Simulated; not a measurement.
**C9H10O3SiW: single points with varied inputs**

How do the results and run time of C9H10O3SiW respond when the settings are drawn wide?

The runs use an electronic-structure code, Gaussian basis; the settings change from run to run.

### 1 The relaxed structure

An earlier PBE0-D4 in a triple-zeta def2 set relaxation fixed the geometry. W takes a core potential in def2 sets; no spin-orbit term is included.

24 atoms, charge 0, spin multiplicity 1.

Atoms are counted from 1 here; the program's logs count them from 0.

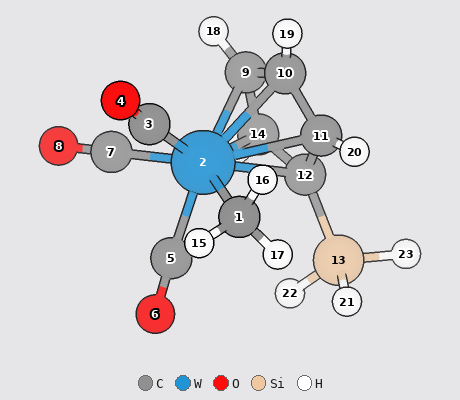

The geometry (carbon grey, tungsten blue, oxygen red, silicon light orange, hydrogen white); atoms are numbered from 1 in the order of the file.

### 2 B97/def2-mTZVP

Set apart from the defaults: charge +1, multiplicity 2, the search for lower states set to light.

in.yaml

```yaml
crystal:
  periodic: [false, false, false]
  atoms:
    - {symbol: C, position_ang: [0.698160, -1.984604, 0.818829]}
    - {symbol: W, position_ang: [-0.126780, 0.159348, 0.828747]}
    - {symbol: C, position_ang: [0.681230, -0.149404, 2.616991]}
    - {symbol: O, position_ang: [1.195101, -0.318909, 3.626803]}
    - {symbol: C, position_ang: [-1.694975, -1.057938, 0.792873]}
    - {symbol: O, position_ang: [-2.592127, -1.767443, 0.724718]}
    - {symbol: C, position_ang: [-1.415362, 1.088374, 2.028533]}
    - {symbol: O, position_ang: [-2.157893, 1.624961, 2.718584]}
    - {symbol: C, position_ang: [0.649230, 2.202951, 0.000582]}
    - {symbol: C, position_ang: [1.738728, 1.300653, -0.108351]}
    - {symbol: C, position_ang: [1.365669, 0.287376, -1.017303]}
    - {symbol: C, position_ang: [0.042341, 0.532741, -1.490396]}
    - {symbol: Si, position_ang: [-0.926519, -0.492390, -2.704642]}
    - {symbol: C, position_ang: [-0.390538, 1.735954, -0.849751]}
    - {symbol: H, position_ang: [0.294089, -2.624236, 1.601295]}
    - {symbol: H, position_ang: [1.782256, -1.947013, 0.937903]}
    - {symbol: H, position_ang: [0.462835, -2.437862, -0.145900]}
    - {symbol: H, position_ang: [0.627439, 3.099341, 0.601455]}
    - {symbol: H, position_ang: [2.685023, 1.377795, 0.405487]}
    - {symbol: H, position_ang: [1.977197, -0.560291, -1.289094]}
    - {symbol: H, position_ang: [-0.620164, -1.929201, -2.492522]}
    - {symbol: H, position_ang: [-2.372552, -0.232087, -2.499390]}
    - {symbol: H, position_ang: [-0.559750, -0.129012, -4.099536]}
    - {symbol: H, position_ang: [-1.342647, 2.220917, -1.005947]}
basis:
  gaussian: {orbitals: def2-mTZVP}
total_charge: 1
magnetization: {spin_polarized: true, initial_magnetization: 1}
hamiltonian: {xc: {name: B97}}
scf: {lower_state_search: light}
```

Started as:

```console
dft run in.yaml --threads 11 --pin off --events-out ev --progress --plain --max-ram 174080MiB --backend cuda --devices 0, --max-vram 75GiB
```

The log of the run:

```text
Functional definition: B97
  name "B97"
  cite "Becke, J. Chem. Phys. 107, 8554 (1997) doi:10.1063/1.475007"
  parameter cx = 0.1943
  parameter cx0 = 0.8094
  parameter cx1 = 0.5073
  parameter cx2 = 0.7481
  parameter css0 = 0.1737
  parameter css1 = 2.3487
  parameter css2 = -2.4868
  parameter cos0 = 0.9454
  parameter cos1 = 0.7471
  parameter cos2 = -4.5961
  exchange = spin_sum(e_x_unif_s*poly(b97_u_x, cx0, cx1, cx2)) + cx*exact_x
  correlation = spin_sum(e_c_pw_same_spin*poly(b97_u_same, css0, css1, css2))
      + integral(e_c_pw_opposite_spin*poly(b97_u_opposite, cos0, cos1, cos2))
3155 factors; their error is unknown
mean field evaluation 1: about -25310.0515 eV, gradient 7.4e1 eV
mean field evaluation 2: about -25250.8903 eV, gradient 1.4e2 eV
mean field evaluation 4: about -25331.3668 eV, gradient 2.0e1 eV
mean field evaluation 8: about -25332.9996 eV, gradient 2.4e-1 eV
mean field evaluation 16: about -25333.0231 eV, gradient 9.0e-3 eV
mean field evaluation 32: about -25333.0233 eV, gradient 5.9e-6 eV
mean field -25333.02325569 eV, -930.9714333068 hartree, gradient 5.9e-6 eV, S^2 0.755164; 3 other end points of the search recorded, 0 dependent functions left out
reference -25333.02329349 eV, -930.9714346959 hartree; 58, 57 occupied and 273, 274 virtual orbitals, 3155 factors
Total energy: -25333.02329349 eV, -930.9714346959 hartree
```

Wall time 48 s (1 × H100 with 11 threads of AMD EPYC 7R13, shared host).

⟨S²⟩ 0.755.

### 3 PBE-QIDH/def2-TZVP

Options: atoms shaken by 0.15 Å, finite nuclei.

in.yaml

```yaml
crystal:
  periodic: [false, false, false]
  atoms:
    - {symbol: C, position_ang: [0.782807, -2.149239, 1.087180]}
    - {symbol: W, position_ang: [-0.288882, 0.152105, 0.832614]}
    - {symbol: C, position_ang: [0.543085, 0.061821, 2.696699]}
    - {symbol: O, position_ang: [0.962937, -0.506366, 3.541800]}
    - {symbol: C, position_ang: [-1.763060, -1.342928, 0.754524]}
    - {symbol: O, position_ang: [-2.644063, -2.021778, 0.718670]}
    - {symbol: C, position_ang: [-1.530325, 1.011481, 2.042504]}
    - {symbol: O, position_ang: [-2.249919, 1.679766, 2.827380]}
    - {symbol: C, position_ang: [0.783329, 2.293550, -0.073201]}
    - {symbol: C, position_ang: [1.651655, 1.294148, -0.092200]}
    - {symbol: C, position_ang: [1.311370, 0.228935, -0.945540]}
    - {symbol: C, position_ang: [0.111823, 0.635494, -1.482197]}
    - {symbol: Si, position_ang: [-0.801322, -0.356932, -2.583394]}
    - {symbol: C, position_ang: [-0.230677, 1.752967, -0.746394]}
    - {symbol: H, position_ang: [0.316560, -2.358670, 1.829813]}
    - {symbol: H, position_ang: [1.710864, -2.100083, 0.962820]}
    - {symbol: H, position_ang: [0.584589, -2.276435, 0.032053]}
    - {symbol: H, position_ang: [0.636347, 3.256128, 0.635983]}
    - {symbol: H, position_ang: [2.668869, 1.649463, 0.245971]}
    - {symbol: H, position_ang: [1.870898, -0.683180, -1.414551]}
    - {symbol: H, position_ang: [-0.683705, -2.068721, -2.459536]}
    - {symbol: H, position_ang: [-2.391404, -0.301660, -2.652584]}
    - {symbol: H, position_ang: [-0.422897, 0.104918, -4.093296]}
    - {symbol: H, position_ang: [-1.414356, 1.994434, -1.062585]}
basis:
  gaussian: {orbitals: def2-TZVP, nuclear_model: gaussian}
hamiltonian: {xc: {name: PBE-QIDH}}
output: {forces: true}
```

The command is unchanged.

The log of the run:

```text
Functional definition: PBE-QIDH
  name "PBE-QIDH"
  cite "Brémond, Sancho-García, Pérez-Jiménez & Adamo, J. Chem. Phys. 141, 031101 (2014) doi:10.1063/1.4890314"
  cite "Perdew, Burke & Ernzerhof, Phys. Rev. Lett. 77, 3865 (1996) doi:10.1103/PhysRevLett.77.3865"
  parameter a = 3^(-1/3)
  parameter c = 1/3
  exchange = (1 - a)*pbe_x + a*exact_x
  correlation = (1 - c)*pbe_c + c*(mp2_os + mp2_ss)
3491 factors; integrals over basis functions are off by at most 1.2e-3 eV
mean field evaluation 1: about -25268.9616 eV, gradient 8.1e1 eV
mean field evaluation 2: about -25269.7171 eV, gradient 8.1e1 eV
mean field evaluation 4: about -25281.7917 eV, gradient 3.0e1 eV
mean field evaluation 8: about -25283.7778 eV, gradient 1.0e0 eV
mean field evaluation 16: about -25283.7983 eV, gradient 8.1e-3 eV
mean field -25283.79827323 eV, -929.1624485671 hartree, gradient 4.9e-6 eV, S^2 0.000000; 0 other end points of the search recorded, 0 dependent functions left out
17 core orbitals not correlated: weight in the atoms' cores, before any rotation towards them, 1.000 or more for the frozen orbitals, at most 0.000 for the correlated occupied ones
reference -25283.79829121 eV, -929.1624492279 hartree; 41, 41 occupied and 451, 451 virtual orbitals, 3491 factors
second order -84.83123844 eV of doubles, -0.00000000 eV of singles
the calculation of the forces begins
mean field evaluation 32: about -25282.9896 eV, gradient 1.9e0 eV
Total energy: -25312.07537069 eV, -930.2016127319 hartree
Atom 0 at     0.782807    -2.149239     1.087180 Å, force    -1.937799     5.084550    -9.848284 eV/Å
Atom 1 at    -0.288882     0.152105     0.832614 Å, force     2.333870    -0.305578     0.531549 eV/Å
Atom 2 at     0.543085     0.061821     2.696699 Å, force    -2.308282    -0.256435    -5.375621 eV/Å
Atom 3 at     0.962937    -0.506366     3.541800 Å, force     2.268083    -1.150779     4.912173 eV/Å
Atom 4 at    -1.763060    -1.342928     0.754524 Å, force     3.078519     3.951285     0.379353 eV/Å
Atom 5 at    -2.644063    -2.021778     0.718670 Å, force    -2.187556    -2.279012    -0.153109 eV/Å
Atom 6 at    -1.530325     1.011481     2.042504 Å, force    -4.852333     4.113355     4.063671 eV/Å
Atom 7 at    -2.249919     1.679766     2.827380 Å, force     4.102040    -3.950134    -4.359557 eV/Å
Atom 8 at     0.783329     2.293550    -0.073201 Å, force    -3.027987     4.759719     4.343615 eV/Å
Atom 9 at     1.651655     1.294148    -0.092200 Å, force     7.795435    -0.951138     1.629608 eV/Å
Atom 10 at     1.311370     0.228935    -0.945540 Å, force     2.414652    -2.162575    -1.465841 eV/Å
Atom 11 at     0.111823     0.635494    -1.482197 Å, force    -0.213649    -1.227633     1.425008 eV/Å
Atom 12 at    -0.801322    -0.356932    -2.583394 Å, force    -3.181159    -3.541564    -4.350668 eV/Å
Atom 13 at    -0.230677     1.752967    -0.746394 Å, force   -10.241569     1.348866    -4.877837 eV/Å
Atom 14 at     0.316560    -2.358670     1.829813 Å, force    -5.413651    -3.767121     8.505937 eV/Å
Atom 15 at     1.710864    -2.100083     0.962820 Å, force     8.196447     0.856541     0.901001 eV/Å
Atom 16 at     0.584589    -2.276435     0.032053 Å, force    -1.654787    -1.409456     0.197735 eV/Å
Atom 17 at     0.636347     3.256128     0.635983 Å, force     1.020929    -2.601801    -1.978805 eV/Å
Atom 18 at     2.668869     1.649463     0.245971 Å, force    -0.878308    -1.783402     0.134953 eV/Å
Atom 19 at     1.870898    -0.683180    -1.414551 Å, force    -0.610488     2.119974     1.650906 eV/Å
Atom 20 at    -0.683705    -2.068721    -2.459536 Å, force     0.381592     2.746487    -0.026693 eV/Å
Atom 21 at    -2.391404    -0.301660    -2.652584 Å, force     1.625005     0.415991     0.503576 eV/Å
Atom 22 at    -0.422897     0.104918    -4.093296 Å, force    -0.238080    -0.740468     1.738745 eV/Å
Atom 23 at    -1.414356     1.994434    -1.062585 Å, force     3.529077     0.730326     1.518583 eV/Å
Dipole moment:     0.833579     0.293293    -0.371876 e Å
```

Run time: 27 s. Hardware: 1 × H100 with 11 threads of AMD EPYC 7R13, shared host; peak host memory 4.6 GiB.

Largest force 11.424 eV/Å, dipole 4.60 D.

### 4 RPBE/x2c-TZVPPall

Set apart from the defaults: atoms shaken by 0.15 Å, D3(BJ) dispersion.

in.yaml

```yaml
crystal:
  periodic: [false, false, false]
  atoms:
    - {symbol: C, position_ang: [0.780356, -2.006399, 0.867335]}
    - {symbol: W, position_ang: [0.099719, 0.080834, 0.833538]}
    - {symbol: C, position_ang: [0.694807, -0.169576, 2.585404]}
    - {symbol: O, position_ang: [1.064841, -0.253739, 3.612181]}
    - {symbol: C, position_ang: [-1.899853, -1.059949, 0.715816]}
    - {symbol: O, position_ang: [-2.450374, -1.685621, 0.756148]}
    - {symbol: C, position_ang: [-1.354882, 1.109556, 1.771912]}
    - {symbol: O, position_ang: [-2.303607, 1.643671, 2.788432]}
    - {symbol: C, position_ang: [0.505908, 2.265129, -0.069277]}
    - {symbol: C, position_ang: [1.864199, 1.074576, -0.116164]}
    - {symbol: C, position_ang: [1.253066, 0.422082, -1.070478]}
    - {symbol: C, position_ang: [-0.041660, 0.815563, -1.578304]}
    - {symbol: Si, position_ang: [-0.952427, -0.435418, -2.702438]}
    - {symbol: C, position_ang: [-0.353996, 1.411317, -0.729187]}
    - {symbol: H, position_ang: [0.387684, -2.777759, 1.596992]}
    - {symbol: H, position_ang: [1.815531, -1.996915, 0.942452]}
    - {symbol: H, position_ang: [0.564507, -2.474198, -0.183482]}
    - {symbol: H, position_ang: [0.579515, 3.238612, 0.379421]}
    - {symbol: H, position_ang: [2.730801, 1.250234, 0.420538]}
    - {symbol: H, position_ang: [2.006413, -0.759208, -1.217856]}
    - {symbol: H, position_ang: [-0.433220, -1.991575, -2.450390]}
    - {symbol: H, position_ang: [-2.393285, -0.306763, -2.423482]}
    - {symbol: H, position_ang: [-0.711214, -0.268238, -4.348719]}
    - {symbol: H, position_ang: [-1.407845, 2.578754, -1.059643]}
basis:
  gaussian: {orbitals: x2c-TZVPPall}
hamiltonian: {xc: {name: RPBE}, dispersion: d3bj}
```

Same command.

The log of the run:

```text
Functional definition: RPBE
  name "RPBE"
  cite "Hammer, Hansen & Nørskov, Phys. Rev. B 59, 7413 (1999) doi:10.1103/PhysRevB.59.7413"
  cite "Perdew, Burke & Ernzerhof, Phys. Rev. Lett. 77, 3865 (1996) doi:10.1103/PhysRevLett.77.3865"
  parameter kappa = 0.804
  parameter beta = 0.06672455060314922
  exchange = rpbe_x(kappa = kappa, mu = beta*pi^2/3)
  correlation = pbe_c(beta = beta)
3756 factors; their error is unknown
mean field evaluation 1: about -462835.2003 eV, gradient 1.5e2 eV
mean field evaluation 2: about -462440.3536 eV, gradient 4.0e2 eV
mean field evaluation 4: about -462852.5293 eV, gradient 1.1e2 eV
mean field evaluation 8: about -462880.5378 eV, gradient 2.1e1 eV
mean field evaluation 16: about -462881.4491 eV, gradient 1.3e-1 eV
mean field evaluation 32: about -462881.3991 eV, gradient 5.8e-5 eV
mean field -462881.39905473 eV, -17010.5776629801 hartree, gradient 5.8e-5 eV, S^2 0.000000; 0 other end points of the search recorded, 0 dependent functions left out
reference -462881.39913164 eV, -17010.5776658066 hartree; 88, 88 occupied and 563, 563 virtual orbitals, 3756 factors
Total energy: -462886.64061131 eV, -17010.7702866315 hartree
Relativity: scalar
```

Run time: 12 s. Hardware: 1 × H100 with 11 threads of AMD EPYC 7R13, shared host.

### 5 BHLYP/def2-TZVP

This run has D4 dispersion, relativity set to scalar, the search for lower states set to light.

in.yaml

```yaml
crystal:
  periodic: [false, false, false]
  atoms:
    - {symbol: C, position_ang: [0.698160, -1.984604, 0.818829]}
    - {symbol: W, position_ang: [-0.126780, 0.159348, 0.828747]}
    - {symbol: C, position_ang: [0.681230, -0.149404, 2.616991]}
    - {symbol: O, position_ang: [1.195101, -0.318909, 3.626803]}
    - {symbol: C, position_ang: [-1.694975, -1.057938, 0.792873]}
    - {symbol: O, position_ang: [-2.592127, -1.767443, 0.724718]}
    - {symbol: C, position_ang: [-1.415362, 1.088374, 2.028533]}
    - {symbol: O, position_ang: [-2.157893, 1.624961, 2.718584]}
    - {symbol: C, position_ang: [0.649230, 2.202951, 0.000582]}
    - {symbol: C, position_ang: [1.738728, 1.300653, -0.108351]}
    - {symbol: C, position_ang: [1.365669, 0.287376, -1.017303]}
    - {symbol: C, position_ang: [0.042341, 0.532741, -1.490396]}
    - {symbol: Si, position_ang: [-0.926519, -0.492390, -2.704642]}
    - {symbol: C, position_ang: [-0.390538, 1.735954, -0.849751]}
    - {symbol: H, position_ang: [0.294089, -2.624236, 1.601295]}
    - {symbol: H, position_ang: [1.782256, -1.947013, 0.937903]}
    - {symbol: H, position_ang: [0.462835, -2.437862, -0.145900]}
    - {symbol: H, position_ang: [0.627439, 3.099341, 0.601455]}
    - {symbol: H, position_ang: [2.685023, 1.377795, 0.405487]}
    - {symbol: H, position_ang: [1.977197, -0.560291, -1.289094]}
    - {symbol: H, position_ang: [-0.620164, -1.929201, -2.492522]}
    - {symbol: H, position_ang: [-2.372552, -0.232087, -2.499390]}
    - {symbol: H, position_ang: [-0.559750, -0.129012, -4.099536]}
    - {symbol: H, position_ang: [-1.342647, 2.220917, -1.005947]}
basis:
  gaussian: {orbitals: def2-TZVP}
hamiltonian: {xc: {name: BHLYP}, dispersion: d4, pseudopotentials: {relativity: scalar}}
scf: {lower_state_search: light}
```

Same command.

The log of the run:

```text
Functional definition: BHLYP
  name "BHLYP"
  cite "Becke, J. Chem. Phys. 98, 1372 (1993) doi:10.1063/1.464304"
  cite "Becke, Phys. Rev. A 38, 3098 (1988) doi:10.1103/PhysRevA.38.3098"
  cite "Lee, Yang & Parr, Phys. Rev. B 37, 785 (1988) doi:10.1103/PhysRevB.37.785"
  parameter a = 0.5
  exchange = (1 - a)*b88_x + a*exact_x
  correlation = lyp_c
3701 factors; their error is unknown
mean field evaluation 1: about -25344.4478 eV, gradient 8.1e1 eV
mean field evaluation 2: about -25336.7971 eV, gradient 1.1e2 eV
mean field evaluation 4: about -25357.2829 eV, gradient 1.1e1 eV
mean field evaluation 8: about -25357.5426 eV, gradient 2.7e-1 eV
mean field evaluation 16: about -25357.7089 eV, gradient 1.1e-3 eV
mean field -25357.70894214 eV, -931.8786155510 hartree, gradient 5.5e-5 eV, S^2 0.000000; 0 other end points of the search recorded, 0 dependent functions left out
reference -25357.70921023 eV, -931.8786254032 hartree; 58, 58 occupied and 451, 451 virtual orbitals, 3701 factors
Total energy: -25359.00458381 eV, -931.9262295045 hartree
Relativity: scalar
```

Run time: 10 s. Hardware: 1 × H100 with 11 threads of AMD EPYC 7R13, shared host.

### 6 wB97/def2-TZVPD

Set apart from the defaults: density fitting with def2-universal-jkfit, a point charge of 0.50 e beside it, the search for lower states set to light.

Changes to in.yaml since step 5:

```diff
@@ -28,4 +28,5 @@
 basis:
-  gaussian: {orbitals: def2-TZVP}
-hamiltonian: {xc: {name: BHLYP}, dispersion: d4, pseudopotentials: {relativity: scalar}}
+  gaussian: {orbitals: def2-TZVPD, fitting: {mean_field: def2-universal-jkfit}, point_charges: [{charge: 0.50, position_ang: [6.109, -0.512, 0.996]}]}
+hamiltonian: {xc: {name: wB97}}
 scf: {lower_state_search: light}
+output: {forces: true}
```

Same command.

The log of the run:

```text
Functional definition: wB97
  name "wB97"
  cite "Chai & Head-Gordon, J. Chem. Phys. 128, 084106 (2008) doi:10.1063/1.2834918"
  cite "Becke, J. Chem. Phys. 107, 8554 (1997) doi:10.1063/1.475007"
  parameter omega = 0.4/bohr
  parameter cx1 = 1.13116
  parameter cx2 = -2.74915
  parameter cx3 = 12.0900
  parameter cx4 = -5.71642
  parameter css1 = -2.55352
  parameter css2 = 11.8926
  parameter css3 = -26.9452
  parameter css4 = 17.0927
  parameter cos1 = 3.99051
  parameter cos2 = -17.0066
  parameter cos3 = 1.07292
  parameter cos4 = 8.88211
  # The coefficients of nought are those of the uniform gas.
  exchange = spin_sum(e_x_unif_sr(omega)*poly(b97_u_x, 1, cx1, cx2, cx3, cx4)) + exact_x_lr(omega)
  correlation = spin_sum(e_c_pw_same_spin*poly(b97_u_same, 1, css1, css2, css3, css4))
      + integral(e_c_pw_opposite_spin*poly(b97_u_opposite, 1, cos1, cos2, cos3, cos4))
1441 factors; integrals over basis functions are off by at most 8.8e-1 eV
1441 factors; integrals over basis functions are off by at most 5.9e-4 eV
mean field evaluation 1: about -25334.5226 eV, gradient 7.4e1 eV
mean field evaluation 2: about -25330.9812 eV, gradient 9.3e1 eV
mean field evaluation 4: about -25344.8661 eV, gradient 8.1e0 eV
mean field evaluation 8: about -25345.0196 eV, gradient 5.6e-1 eV
mean field evaluation 16: about -25345.0200 eV, gradient 1.0e-3 eV
mean field -25345.01998584 eV, -931.4123050081 hartree, gradient 4.6e-5 eV, S^2 0.000000; 0 other end points of the search recorded, 0 dependent functions left out
the calculation of the forces begins
reference -25345.01996041 eV, -931.4123040734 hartree; 58, 58 occupied and 571, 571 virtual orbitals, 1441 factors
Total energy: -25345.01996041 eV, -931.4123040734 hartree
Atom 0 at     0.698160    -1.984604     0.818829 Å, force    -0.154140     0.247143     0.029558 eV/Å
Atom 1 at    -0.126780     0.159348     0.828747 Å, force     0.579402     0.126058    -0.380982 eV/Å
Atom 2 at     0.681230    -0.149404     2.616991 Å, force    -0.055533     0.024808     0.109561 eV/Å
Atom 3 at     1.195101    -0.318909     3.626803 Å, force     0.130758    -0.058965     0.158713 eV/Å
Atom 4 at    -1.694975    -1.057938     0.792873 Å, force    -0.436413    -0.280052    -0.032836 eV/Å
Atom 5 at    -2.592127    -1.767443     0.724718 Å, force     0.089273     0.030199     0.018287 eV/Å
Atom 6 at    -1.415362     1.088374     2.028533 Å, force    -0.263675     0.191859     0.226022 eV/Å
Atom 7 at    -2.157893     1.624961     2.718584 Å, force     0.024136    -0.026890    -0.003547 eV/Å
Atom 8 at     0.649230     2.202951     0.000582 Å, force    -0.060630     0.074052     0.035728 eV/Å
Atom 9 at     1.738728     1.300653    -0.108351 Å, force    -0.010869    -0.048751    -0.020080 eV/Å
Atom 10 at     1.365669     0.287376    -1.017303 Å, force    -0.047686     0.056825    -0.068747 eV/Å
Atom 11 at     0.042341     0.532741    -1.490396 Å, force     0.046256    -0.039096     0.028902 eV/Å
Atom 12 at    -0.926519    -0.492390    -2.704642 Å, force    -0.119856    -0.080239    -0.259256 eV/Å
Atom 13 at    -0.390538     1.735954    -0.849751 Å, force     0.045798     0.012736     0.002711 eV/Å
Atom 14 at     0.294089    -2.624236     1.601295 Å, force     0.030493    -0.088069     0.013788 eV/Å
Atom 15 at     1.782256    -1.947013     0.937903 Å, force     0.087505    -0.097398    -0.008319 eV/Å
Atom 16 at     0.462835    -2.437862    -0.145900 Å, force     0.047536    -0.098979    -0.037893 eV/Å
Atom 17 at     0.627439     3.099341     0.601455 Å, force    -0.002278     0.061642     0.029019 eV/Å
Atom 18 at     2.685023     1.377795     0.405487 Å, force     0.040071     0.045718     0.044416 eV/Å
Atom 19 at     1.977197    -0.560291    -1.289094 Å, force     0.015685    -0.100532    -0.030090 eV/Å
Atom 20 at    -0.620164    -1.929201    -2.492522 Å, force     0.007363     0.047476     0.027410 eV/Å
Atom 21 at    -2.372552    -0.232087    -2.499390 Å, force     0.063866    -0.005837     0.023326 eV/Å
Atom 22 at    -0.559750    -0.129012    -4.099536 Å, force    -0.007628    -0.015521     0.093938 eV/Å
Atom 23 at    -1.342647     2.220917    -1.005947 Å, force    -0.063102     0.042619    -0.020965 eV/Å
Dipole moment:     0.137954     0.443675    -0.580500 e Å
```

Wall time 15 s (1 × H100 with 11 threads of AMD EPYC 7R13, shared host).

Largest force 0.705 eV/Å, dipole 3.57 D.

(Part 1 of 2 ends here.)
